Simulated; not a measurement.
# The vacancy V_K in KF (Fm-3m) at charge +1

Aim: the structure, spin and electronic states of V_K in KF (Fm-3m) with charge +1. The model is a cell of 54 host atoms with 1 K taken out.

Method: plane-wave PAW DFT, PBEsol; relaxation and single points of a defect supercell at fixed charge in a uniform background.

### Step 1. Set-up

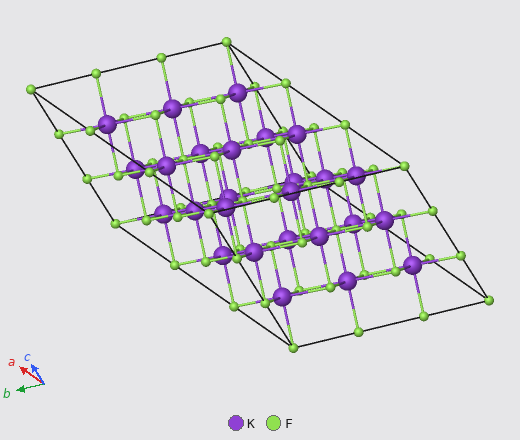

Start, viewed from a free direction; potassium purple, fluorine green. Bonds to atoms that aren't drawn are left out. Some periodic images of atoms are drawn too.

The cell holds 53 atoms: 26 K and 27 F. Its edges and angles: a = 11.262 Å, b = 11.262 Å, c = 11.262 Å, α = 60.0°, β = 60.0°, γ = 60.0°. It derives from KF (space group Fm-3m). Nearest the centre at fractional (0.667, 0.667, 0.333): F28 at 2.65 Å, F32 at 2.65 Å, F44 at 2.65 Å, F34 at 2.65 Å, F46 at 2.65 Å, F50 at 2.65 Å, K13 at 3.75 Å, K9 at 3.75 Å. The cell carries charge +1.

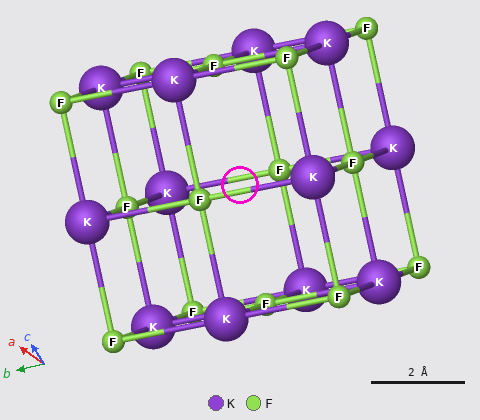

The atoms within 5 Å of the centre. A ring marks the centre wherever it is empty.

Known beforehand: the electronic dielectric constant, 2.02, and the static one, 6.21, from a response run on this crystal (DFPT, PBEsol) at that run's own cell.

The cell's shortest repeat is 11.3 Å.

### Step 2. Geometry, PBEsol

Random displacements of about 0.05 Å break the site symmetry at the start, so that the relaxation can reach a distorted minimum if there is one. Forces are taken at one point at (¼, ¼, ¼). The cell holds 1 electron fewer than the neutral one, with a uniform background that keeps it neutral on the whole.

A first try with fixed occupations did not converge (100 cycles in all, 50 s). This run has a Fermi–Dirac width of 0.01 eV.

qp1.relax_smeared/input.yaml

```yaml
crystal:
  lattice:
    - [0.0, 7.9632402, 7.9632402]
    - [7.9632402, 0.0, 7.9632402]
    - [7.9632402, 7.9632402, 0.0]
  atoms:
    - { symbol: K, position: [0.0, 0.0, 0.0] }
    - { symbol: F, position: [0.16666667, 0.16666667, 0.16666667] }
    - { symbol: K, position: [0.0, 0.0, 0.33333333] }
    - { symbol: F, position: [0.16666667, 0.16666667, 0.5] }
    - { symbol: K, position: [0.0, 0.0, 0.66666667] }
    - { symbol: F, position: [0.16666667, 0.16666667, 0.83333333] }
    - { symbol: K, position: [0.0, 0.33333333, 0.0] }
    - { symbol: F, position: [0.16666667, 0.5, 0.16666667] }
    - { symbol: K, position: [0.0, 0.33333333, 0.33333333] }
    - { symbol: F, position: [0.16666667, 0.5, 0.5] }
    - { symbol: K, position: [0.0, 0.33333333, 0.66666667] }
    - { symbol: F, position: [0.16666667, 0.5, 0.83333333] }
    - { symbol: K, position: [0.0, 0.66666667, 0.0] }
    - { symbol: F, position: [0.16666667, 0.83333333, 0.16666667] }
    - { symbol: K, position: [0.0, 0.66666667, 0.33333333] }
    - { symbol: F, position: [0.16666667, 0.83333333, 0.5] }
    - { symbol: K, position: [0.0, 0.66666667, 0.66666667] }
    - { symbol: F, position: [0.16666667, 0.83333333, 0.83333333] }
    - { symbol: K, position: [0.33333333, 0.0, 0.0] }
    - { symbol: F, position: [0.5, 0.16666667, 0.16666667] }
    - { symbol: K, position: [0.33333333, 0.0, 0.33333333] }
    - { symbol: F, position: [0.5, 0.16666667, 0.5] }
    - { symbol: K, position: [0.33333333, 0.0, 0.66666667] }
    - { symbol: F, position: [0.5, 0.16666667, 0.83333333] }
    - { symbol: K, position: [0.33333333, 0.33333333, 0.0] }
    - { symbol: F, position: [0.5, 0.5, 0.16666667] }
    - { symbol: K, position: [0.33333333, 0.33333333, 0.33333333] }
    - { symbol: F, position: [0.5, 0.5, 0.5] }
    - { symbol: K, position: [0.33333333, 0.33333333, 0.66666667] }
    - { symbol: F, position: [0.5, 0.5, 0.83333333] }
    - { symbol: K, position: [0.33333333, 0.66666667, 0.0] }
    - { symbol: F, position: [0.5, 0.83333333, 0.16666667] }
    - { symbol: K, position: [0.33333333, 0.66666667, 0.33333333] }
    - { symbol: F, position: [0.5, 0.83333333, 0.5] }
    - { symbol: K, position: [0.33333333, 0.66666667, 0.66666667] }
    - { symbol: F, position: [0.5, 0.83333333, 0.83333333] }
    - { symbol: K, position: [0.66666667, 0.0, 0.0] }
    - { symbol: F, position: [0.83333333, 0.16666667, 0.16666667] }
    - { symbol: K, position: [0.66666667, 0.0, 0.33333333] }
    - { symbol: F, position: [0.83333333, 0.16666667, 0.5] }
    - { symbol: K, position: [0.66666667, 0.0, 0.66666667] }
    - { symbol: F, position: [0.83333333, 0.16666667, 0.83333333] }
    - { symbol: K, position: [0.66666667, 0.33333333, 0.0] }
    - { symbol: F, position: [0.83333333, 0.5, 0.16666667] }
    - { symbol: K, position: [0.66666667, 0.33333333, 0.33333333] }
    - { symbol: F, position: [0.83333333, 0.5, 0.5] }
    - { symbol: K, position: [0.66666667, 0.33333333, 0.66666667] }
    - { symbol: F, position: [0.83333333, 0.5, 0.83333333] }
    - { symbol: K, position: [0.66666667, 0.66666667, 0.0] }
    - { symbol: F, position: [0.83333333, 0.83333333, 0.16666667] }
    - { symbol: F, position: [0.83333333, 0.83333333, 0.5] }
    - { symbol: K, position: [0.66666667, 0.66666667, 0.66666667] }
    - { symbol: F, position: [0.83333333, 0.83333333, 0.83333333] }
  host:
    repeats: [3, 3, 3]
    atoms:
      - { symbol: K, position: [0.0, 0.0, 0.0] }
      - { symbol: F, position: [0.5, 0.5, 0.5] }
total_charge: 1
basis:
  ecutwfc: 420
  xc_grid: 2
hamiltonian:
  xc: pbesol
  pseudopotentials: { kind: paw, paw: { folder: soft_1 }, xc_functional: pbe }
kpoints:
  mp_grid: { grid: [1, 1, 1], shift: [0.25, 0.25, 0.25] }
scf:
  occupations: { method: fermi_dirac, width: 0.01 }
  max_iter: 100
output:
  forces: true
  charged_corrections:
    epsilon: 2.02
    static_epsilon: 6.21
    defect_position: [0.666667, 0.666667, 0.333333]
relax:
  f_tol: 0.02
  max_steps: 80
  random_displacement: { amplitude: 0.05, seed: 2465 }
checkpoint:
  write: "../qp1.relax_smeared.run"
  compress: false
  write_wavefunctions: true
  write_every: 100000
```

The run is started by

```
> dft run input.yaml --threads 4 --pin off --max-ram 7536MiB --backend cpu --events-out ev --progress --plain --runs-dir out
```

Numbers of over 12 decimals in the logs are rounded to 6 here.

What it wrote:

```text
[... repeated set-up lines and file paths are left out, and long positions are rounded to six places ...]
Engine: dft, aarch64-unknown-linux-gnu
Pseudopotentials: kind: paw
Pseudopotential: K, paw, valence charge 9, recommended cutoff 420 eV (normal), soft_1/K.paw
Pseudopotential: F, paw, valence charge 7, recommended cutoff 420 eV (normal), soft_1/F.paw
Functional definition: PBEsol
  exchange = pbesol_x
  correlation = pbesol_c
Crystal: 53 atoms, lattice volume = 1009.949 Å³
Basis set: ecut = 420 eV, 19795 PW (Γ), exchange–correlation on 160×160×160 points (8 copies of the dense FFT grid, shifted against one another)
Bands: 264, of which v1, the nominal top of the filled ones, is band 211 counted from 1 (210 counted from 0)
Symmetry: 1 space group operations
k-points: 1
Non-local potential: K, projectors of the file, l = 0: 3, l = 1: 2, l = 2: 2
Non-local potential: F, projectors of the file, l = 0: 2, l = 1: 2, l = 2: 1
PAW form: soft (Blöchl's): semilocal exchange-correlation on the pseudo side does not see the compensation charge
PAW frozen core: K, regenerated for the run's functional, and the local potential with it (the file was generated under x = pbe(κ = 0.804, μ = 0.219515), c = pbe(β = 0.066725))
PAW frozen core: F, regenerated for the run's functional, and the local potential with it (the file was generated under x = pbe(κ = 0.804, μ = 0.219515), c = pbe(β = 0.066725))
PAW one-centre angular grid: K, 110 points (default); XC on 64 Gauss nodes
PAW one-centre angular grid: F, 110 points (default); XC on 64 Gauss nodes
Initial density: superposition of atomic densities (chi_scale 0.1, normalization cell, long waves kept (reshape's long-wave potential 0.35 eV rms))
Initial wavefunctions: pseudopotential atomic-orbital guess
Functional: x = pbesol(κ = 0.804, μ = 0.123457), c = pbesol(β = 0.046)
SCF iter   1: F=—  HF=-61185.874767 eV  |F-HF|=—  |Δ(HF+E_count)|=         —  Δρ=2.06e-1  dr2=3.90e2  ethr=3.10e-3  ⟨swp⟩=7.0  Hψ=1099  notcnv=0  defer=28
preconditioner: auto → LDOS  [insulator: Δε(μ)=0.075 eV  Ē_g=14.811 eV  σ=0.010 eV  W_gap=0.95  n_scr=228 (ndim 8)  ℏωp=22.5 eV  f_vac=0.013  D(μ)=8.85/eV (n_scr^D=26)  ε∞_Penn≈3.3  β→1.0]
SCF iter   2: F=—  HF=-61319.414861 eV  |F-HF|=—  |Δ(HF+E_count)|=    1.34e2  Δρ=3.19e-1  dr2=6.38e2  ethr=3.10e-3  ⟨swp⟩=6.0  Hψ=696  notcnv=0  defer=47
SCF iter   3: F=—  HF=-61126.686287 eV  |F-HF|=—  |Δ(HF+E_count)|=    1.93e2  Δρ=1.30e-1  dr2=1.20e2  ethr=3.10e-3  ⟨swp⟩=4.0  Hψ=611  notcnv=0  defer=47
SCF iter   4: F=—  HF=-61096.314623 eV  |F-HF|=—  |Δ(HF+E_count)|=    3.04e1  Δρ=5.31e-2  dr2=3.52e1  ethr=3.10e-3  ⟨swp⟩=4.0  Hψ=568  notcnv=0  defer=47
SCF iter   5: F=—  HF=-61096.515114 eV  |F-HF|=—  |Δ(HF+E_count)|=   2.00e-1  Δρ=4.44e-2  dr2=1.90e1  ethr=3.10e-3  ⟨swp⟩=4.0  Hψ=500  notcnv=0  defer=47
SCF iter   6: F=—  HF=-61096.152848 eV  |F-HF|=—  |Δ(HF+E_count)|=   3.62e-1  Δρ=4.35e-2  dr2=2.47e1  ethr=3.10e-3  ⟨swp⟩=2.0  Hψ=495  notcnv=0  defer=47
SCF iter   7: F=—  HF=-61096.169281 eV  |F-HF|=—  |Δ(HF+E_count)|=   1.64e-2  Δρ=4.56e-2  dr2=2.96e1  ethr=3.10e-3  ⟨swp⟩=2.0  Hψ=305  notcnv=0  defer=47
SCF iter   8: F=—  HF=-61096.023126 eV  |F-HF|=—  |Δ(HF+E_count)|=   1.46e-1  Δρ=4.46e-2  dr2=2.30e1  ethr=3.10e-3  ⟨swp⟩=1.0  Hψ=217  notcnv=0  defer=47
SCF iter   9: F=—  HF=-61095.738492 eV  |F-HF|=—  |Δ(HF+E_count)|=   2.85e-1  Δρ=4.61e-2  dr2=2.45e1  ethr=3.10e-3  ⟨swp⟩=1.0  Hψ=217  notcnv=0  defer=47
SCF iter  10: F=—  HF=-61095.757163 eV  |F-HF|=—  |Δ(HF+E_count)|=   1.87e-2  Δρ=4.92e-2  dr2=2.52e1  ethr=3.10e-3  ⟨swp⟩=1.0  Hψ=304  notcnv=0  defer=47
SCF iter  11: F=—  HF=-61095.208305 eV  |F-HF|=—  |Δ(HF+E_count)|=   5.49e-1  Δρ=2.78e-2  dr2=7.38e0  ethr=3.10e-3  ⟨swp⟩=1.0  Hψ=217  notcnv=0  defer=47
SCF iter  12: F=—  HF=-61095.005605 eV  |F-HF|=—  |Δ(HF+E_count)|=   2.03e-1  Δρ=2.95e-2  dr2=1.06e1  ethr=1.75e-3  ⟨swp⟩=3.0  Hψ=485  notcnv=0  defer=47
SCF iter  13: F=—  HF=-61095.165798 eV  |F-HF|=—  |Δ(HF+E_count)|=   1.60e-1  Δρ=5.00e-2  dr2=2.62e1  ethr=1.75e-3  ⟨swp⟩=2.0  Hψ=469  notcnv=0  defer=47  recentre
SCF iter  14: F=—  HF=-61095.788640 eV  |F-HF|=—  |Δ(HF+E_count)|=   6.23e-1  Δρ=5.46e-2  dr2=3.31e1  ethr=1.75e-3  ⟨swp⟩=3.0  Hψ=398  notcnv=0  defer=47
SCF iter  15: F=—  HF=-61094.763013 eV  |F-HF|=—  |Δ(HF+E_count)|=    1.03e0  Δρ=1.76e-2  dr2=3.26e0  ethr=1.75e-3  ⟨swp⟩=2.0  Hψ=309  notcnv=0  defer=47
SCF iter  16: F=—  HF=-61094.767800 eV  |F-HF|=—  |Δ(HF+E_count)|=   4.79e-3  Δρ=1.76e-2  dr2=2.99e0  ethr=7.73e-4  ⟨swp⟩=2.0  Hψ=307  notcnv=0  defer=47
SCF iter  17: F=—  HF=-61094.764711 eV  |F-HF|=—  |Δ(HF+E_count)|=   3.09e-3  Δρ=2.40e-2  dr2=7.63e0  ethr=7.08e-4  ⟨swp⟩=1.0  Hψ=217  notcnv=0  defer=47  recentre
SCF iter  18: F=—  HF=-61094.707528 eV  |F-HF|=—  |Δ(HF+E_count)|=   5.72e-2  Δρ=1.50e-2  dr2=3.11e0  ethr=7.08e-4  ⟨swp⟩=1.0  Hψ=217  notcnv=0  defer=47
SCF iter  19: F=—  HF=-61094.787621 eV  |F-HF|=—  |Δ(HF+E_count)|=   8.01e-2  Δρ=4.28e-2  dr2=1.91e1  ethr=7.08e-4  ⟨swp⟩=1.0  Hψ=217  notcnv=0  defer=47  recentre
SCF iter  20: F=—  HF=-61094.648128 eV  |F-HF|=—  |Δ(HF+E_count)|=   1.39e-1  Δρ=1.30e-2  dr2=1.86e0  ethr=7.08e-4  ⟨swp⟩=2.0  Hψ=305  notcnv=0  defer=47
SCF iter  21: F=—  HF=-61094.740435 eV  |F-HF|=—  |Δ(HF+E_count)|=   9.23e-2  Δρ=3.59e-2  dr2=1.82e1  ethr=4.41e-4  ⟨swp⟩=3.0  Hψ=226  notcnv=0  defer=47  recentre
SCF iter  22: F=—  HF=-61094.652204 eV  |F-HF|=—  |Δ(HF+E_count)|=   8.82e-2  Δρ=1.43e-2  dr2=2.52e0  ethr=4.41e-4  ⟨swp⟩=3.0  Hψ=225  notcnv=0  defer=47
SCF iter  23: F=—  HF=-61094.604639 eV  |F-HF|=—  |Δ(HF+E_count)|=   4.76e-2  Δρ=1.09e-2  dr2=1.70e0  ethr=4.41e-4  ⟨swp⟩=1.0  Hψ=304  notcnv=0  defer=47
SCF iter  24: F=—  HF=-61094.593532 eV  |F-HF|=—  |Δ(HF+E_count)|=   1.11e-2  Δρ=9.34e-3  dr2=1.19e0  ethr=4.03e-4  ⟨swp⟩=1.0  Hψ=217  notcnv=0  defer=47
SCF iter  25: F=—  HF=-61094.577146 eV  |F-HF|=—  |Δ(HF+E_count)|=   1.64e-2  Δρ=6.99e-3  dr2=5.44e-1  ethr=2.81e-4  ⟨swp⟩=1.0  Hψ=217  notcnv=0  defer=47
SCF iter  26: F=—  HF=-61094.587244 eV  |F-HF|=—  |Δ(HF+E_count)|=   1.01e-2  Δρ=7.59e-3  dr2=8.17e-1  ethr=1.29e-4  ⟨swp⟩=1.0  Hψ=217  notcnv=0  defer=47
SCF iter  27: F=—  HF=-61094.585411 eV  |F-HF|=—  |Δ(HF+E_count)|=   1.83e-3  Δρ=6.93e-3  dr2=6.83e-1  ethr=1.29e-4  ⟨swp⟩=1.0  Hψ=217  notcnv=0  defer=47
SCF iter  28: F=—  HF=-61094.585935 eV  |F-HF|=—  |Δ(HF+E_count)|=   5.24e-4  Δρ=6.20e-3  dr2=5.58e-1  ethr=1.29e-4  ⟨swp⟩=1.0  Hψ=217  notcnv=0  defer=47
SCF iter  29: F=—  HF=-61094.578700 eV  |F-HF|=—  |Δ(HF+E_count)|=   7.23e-3  Δρ=4.44e-3  dr2=2.90e-1  ethr=1.29e-4  ⟨swp⟩=1.0  Hψ=217  notcnv=0  defer=47
[...]
SCF iter  44: F=—  HF=-61094.573284 eV  |F-HF|=—  |Δ(HF+E_count)|=   1.24e-6  Δρ=6.52e-5  dr2=5.93e-5  ethr=2.28e-8  ⟨swp⟩=1.0  Hψ=217  notcnv=0  defer=47
SCF iter  45: F=—  HF=-61094.573283 eV  |F-HF|=—  |Δ(HF+E_count)|=   3.31e-7  Δρ=5.73e-5  dr2=4.12e-5  ethr=1.41e-8  ⟨swp⟩=1.0  Hψ=217  notcnv=0  defer=47
SCF iter  46: F=—  HF=-61094.573282 eV  |F-HF|=—  |Δ(HF+E_count)|=   1.43e-6  Δρ=3.89e-5  dr2=2.11e-5  ethr=9.77e-9  ⟨swp⟩=1.0  Hψ=217  notcnv=0  defer=47
SCF iter  47: F=-61094.573276 eV  HF=-61094.573282 eV  |F-HF|=5.88e-6  |Δ(HF+E_count)|=   2.72e-7  Δρ=2.41e-5  dr2=7.63e-6  ethr=2.37e-9  ⟨swp⟩=2.0  Hψ=521  notcnv=0
SCF 1 converged in 47 iterations: F = -61094.573276 eV  dr2 = 7.63e-6
  greatest PAW one-centre occupation: 0.987 electrons in one spin orbital (limit 2), on the K atom at site 26 (counted from 0), in its partial waves of l = 0
relax step   1: F+E_penalty+E_count = -61094.57327580 eV  Δ(F+E_penalty+E_count) = +0.000e0 eV  max|allowed force component| = 4.589e-1 eV/Å  Δτ_max = 0.0000 Å  (47 SCF iters, dr2 threshold 1.00e-5 eV, accepted)
[... the SCF cycles and remarks between the steps are left out from here to the last step ...]
relax step   2: F+E_penalty+E_count = -61095.01657263 eV  Δ(F+E_penalty+E_count) = -4.433e-1 eV  max|allowed force component| = 6.900e-2 eV/Å  Δτ_max = 0.1975 Å  (39 SCF iters, dr2 threshold 1.32e-5 eV, accepted)
iter 1 solved again at ethr=6.33e-5 eV; its pass at ethr=3.10e-3 eV (dr2=2.67e-1 eV) is discarded
SCF iter   1: F=—  HF=-61095.067021 eV  |F-HF|=—  |Δ(HF+E_count)|=         —  Δρ=4.89e-3  dr2=2.69e-1  ethr=6.33e-5  ⟨swp⟩=2.0  Hψ=828  notcnv=0  defer=47
[...]
SCF iter  12: F=—  HF=-61095.033189 eV  |F-HF|=—  |Δ(HF+E_count)|=   2.22e-5  Δρ=1.05e-4  dr2=1.71e-4  ethr=7.72e-8  ⟨swp⟩=1.0  Hψ=217  notcnv=0  defer=47
SCF iter  13: F=—  HF=-61095.033183 eV  |F-HF|=—  |Δ(HF+E_count)|=   5.96e-6  Δρ=6.39e-5  dr2=6.20e-5  ethr=4.05e-8  ⟨swp⟩=1.0  Hψ=217  notcnv=0  defer=47
SCF iter  14: F=—  HF=-61095.034600 eV  |F-HF|=—  |Δ(HF+E_count)|=   1.42e-3  Δρ=4.99e-5  dr2=3.71e-5  ethr=1.47e-8  ⟨swp⟩=1.0  Hψ=264  notcnv=0  defer=47
SCF iter  15: F=—  HF=-61095.034600 eV  |F-HF|=—  |Δ(HF+E_count)|=   1.59e-7  Δρ=4.24e-5  dr2=2.37e-5  ethr=8.78e-9  ⟨swp⟩=1.0  Hψ=217  notcnv=0  defer=47
SCF iter  16: F=—  HF=-61095.034599 eV  |F-HF|=—  |Δ(HF+E_count)|=   7.22e-7  Δρ=3.03e-5  dr2=1.39e-5  ethr=5.62e-9  ⟨swp⟩=1.0  Hψ=217  notcnv=0  defer=47
SCF iter  17: F=—  HF=-61095.034599 eV  |F-HF|=—  |Δ(HF+E_count)|=   2.08e-7  Δρ=2.16e-5  dr2=7.52e-6  ethr=3.29e-9  ⟨swp⟩=1.0  Hψ=217  notcnv=0  defer=47
SCF iter  18: F=—  HF=-61095.034599 eV  |F-HF|=—  |Δ(HF+E_count)|=   2.14e-7  Δρ=1.58e-5  dr2=3.85e-6  ethr=1.78e-9  ⟨swp⟩=1.0  Hψ=217  notcnv=0  defer=47
SCF iter  19: F=—  HF=-61095.034599 eV  |F-HF|=—  |Δ(HF+E_count)|=   7.87e-8  Δρ=1.36e-5  dr2=2.64e-6  ethr=9.12e-10  ⟨swp⟩=1.0  Hψ=217  notcnv=0  defer=47
SCF iter  20: F=—  HF=-61095.034599 eV  |F-HF|=—  |Δ(HF+E_count)|=   3.43e-9  Δρ=1.06e-5  dr2=1.70e-6  ethr=6.25e-10  ⟨swp⟩=1.0  Hψ=217  notcnv=0  defer=47
SCF iter  21: F=—  HF=-61095.034599 eV  |F-HF|=—  |Δ(HF+E_count)|=   4.24e-8  Δρ=8.52e-6  dr2=9.36e-7  ethr=4.02e-10  ⟨swp⟩=1.0  Hψ=217  notcnv=0  defer=47
SCF iter  22: F=—  HF=-61095.034599 eV  |F-HF|=—  |Δ(HF+E_count)|=   5.81e-8  Δρ=5.26e-6  dr2=3.27e-7  ethr=2.22e-10  ⟨swp⟩=1.0  Hψ=217  notcnv=0  defer=47
SCF iter  23: F=—  HF=-61095.034599 eV  |F-HF|=—  |Δ(HF+E_count)|=   1.39e-8  Δρ=3.33e-6  dr2=1.52e-7  ethr=7.75e-11  ⟨swp⟩=1.0  Hψ=217  notcnv=0  defer=47
SCF iter  24: F=-61095.034599 eV  HF=-61095.034599 eV  |F-HF|=7.92e-8  |Δ(HF+E_count)|=   7.97e-9  Δρ=2.41e-6  dr2=8.71e-8  ethr=2.37e-11  ⟨swp⟩=3.0  Hψ=541  notcnv=0
SCF 3 converged in 24 iterations: F = -61095.034599 eV  dr2 = 8.71e-8
relax step   3: F+E_penalty+E_count = -61095.03459875 eV  Δ(F+E_penalty+E_count) = -1.803e-2 eV  max|allowed force component| = 3.639e-3 eV/Å  Δτ_max = 0.0337 Å  (24 SCF iters, accepted)
NSCF: frozen V_eff on 1 k-points
the band table was solved once a step of the walk had ended and its energy, with any forces and stress, was formed, with the checks that follow a solve (1118 applications of the Hamiltonian). They found nothing against the state; [...]
SCF converged after 24 iterations
Free energy (F): -61095.034599 eV
Harris-Foulkes:  -61095.034599 eV  (|F-HF|=7.92e-8)
Internal energy: -61094.989470 eV  (E = F + TS)
E sigma→0 (E₀):  -61095.012035 eV
Entropy (-TS):   -0.045128 eV (-0.851 meV/atom)
Fermi energy:    1.004159 eV
--- Per-component energies (eV) ---
  E_band       = -3380.521540
  E_kinetic    = 11960.892780
  E_local      = -30322.735758  (includes V_loc(G=0)·N_el)
  E_nonlocal   = 2711.730134
  E_hartree    = 10963.598360
  E_xc         = -5543.247909
  E_vxc        = -6934.578077  (∫ρ·V_xc dr)
  E_paw        = -25150.380792  (= ΣΔE_a)
  E_vpaw       = -2723.044900  (= ΣTr[D̂ρ^β])
  E_aug_tail   = 0.018667  (compensation charges beyond the density's cutoff)
  E_ewald      = -25718.815922
  E_core_change = 3.950969  (= ΣΔE_core)
  E_smearing   = -0.045128  (= −TS)
  E_closure    = -0.000000  (closes the sum)
  E_deformation_potential = 12.660385  (in the stress; not in F)
  Σ components = -61095.034599   (vs F -61095.034599, Δ=0.00e0)
--- Forces (eV/Å), atoms counted from 1 ---
  atom   1  K      0.00153988    -0.00012554     0.00025659
  atom   2  F      0.00150294     0.00156117     0.00010378
  [... 25 atoms left out ...]
  atom  28  F      0.00275245    -0.00157557    -0.00100284
  [... 3 atoms left out ...]
  atom  32  F     -0.00045713    -0.00306461     0.00030317
  atom  33  K      0.00061340     0.00127487    -0.00012620
  atom  34  F      0.00085410    -0.00215949    -0.00327730
  atom  35  K      0.00104796     0.00049310    -0.00173332
  [... 8 atoms left out ...]
  atom  44  F     -0.00098248     0.00318324    -0.00023184
  atom  45  K     -0.00073455     0.00104910    -0.00261551
  atom  46  F     -0.00039118    -0.00063260    -0.00069873
  atom  47  K     -0.00157316    -0.00125000     0.00097092
  [... 2 atoms left out ...]
  atom  50  F      0.00022962    -0.00224483     0.00080287
  [... 3 atoms left out ...]
  max |Σ_I F_I| component: 2.89e-5 eV/Å
--- Charged-cell corrections in eV (Makov–Payne, q = +1.000 e, ε = 6.210) ---
  F (periodic)     = -61095.034599  (uncorrected; the corrections below are reported, never added to it)
  E_corr1          = +0.333762  (monopole, q²α_M/2εL)
  F Makov-Payne    = -61094.700837  (F + E_corr1; no measured alignment; for a localised charge, not one spread in a band: unchecked)
  no potential alignment in this run, which stands beside a crystal: run the host's input off dft write-host-input, and read the two finished runs by dft place-levels (neither reads a slab, a wire or a sheet, whose cell leaves a vacuum)
--- Band table (eV) ---
  k-point 0: bands = ["-24.6442", "-24.6074", "-24.5863", "-24.5804", [... 256 left out ...] "11.6354", "11.6530", "11.8506", "11.8605"]
--- Relaxed structure (3 steps of the walk, 3 accepted, 0 SCFs on fresh bases) ---
  F+E_penalty+E_count = -61095.03459875 eV   max|allowed force component| = 3.639e-3 eV/Å
  atoms:
    - { symbol: K, position: [0.002933, 0.002982, -0.003478] }
    - { symbol: F, position: [0.166313, 0.166923, 0.166394] }
    [... 25 atoms left out ...]
    - { symbol: F, position: [0.487731, 0.487589, 0.511844] }
    [... 3 atoms left out ...]
    - { symbol: F, position: [0.487369, 0.845975, 0.154018] }
    - { symbol: K, position: [0.338627, 0.666886, 0.332836] }
    - { symbol: F, position: [0.487676, 0.846049, 0.511640] }
    - { symbol: K, position: [0.339002, 0.666922, 0.660233] }
    [... 8 atoms left out ...]
    - { symbol: F, position: [0.845624, 0.488041, 0.153400] }
    - { symbol: K, position: [0.666649, 0.339234, 0.332585] }
    - { symbol: F, position: [0.845625, 0.487551, 0.512038] }
    - { symbol: K, position: [0.666506, 0.338886, 0.660857] }
    [... 2 atoms left out ...]
    - { symbol: F, position: [0.845814, 0.845769, 0.153649] }
    [... 3 atoms left out ...]
```

The job ended after 80 s (4 threads of Arm Neoverse V2, shared host; peak memory 1.7 GiB; 5 min of CPU time).

(Part 1 of 2 ends here.)

[Logs are printed without paths, hosts, clocks, repeated set-up lines and the standing remarks that a program may print on its own settings, such as how far it seeks lower states.]

[Hosts, paths, dates, database ids (printed as entryN), source tags and the programs' standing remarks are cut or masked in the printed files.]

[A defect's name tells the site on which it was built; relaxed atoms can leave that site.]

[For some hosts the program warned that the k-mesh of the response run may be too coarse for force constants and the static dielectric constant; such warnings are not shown here.]
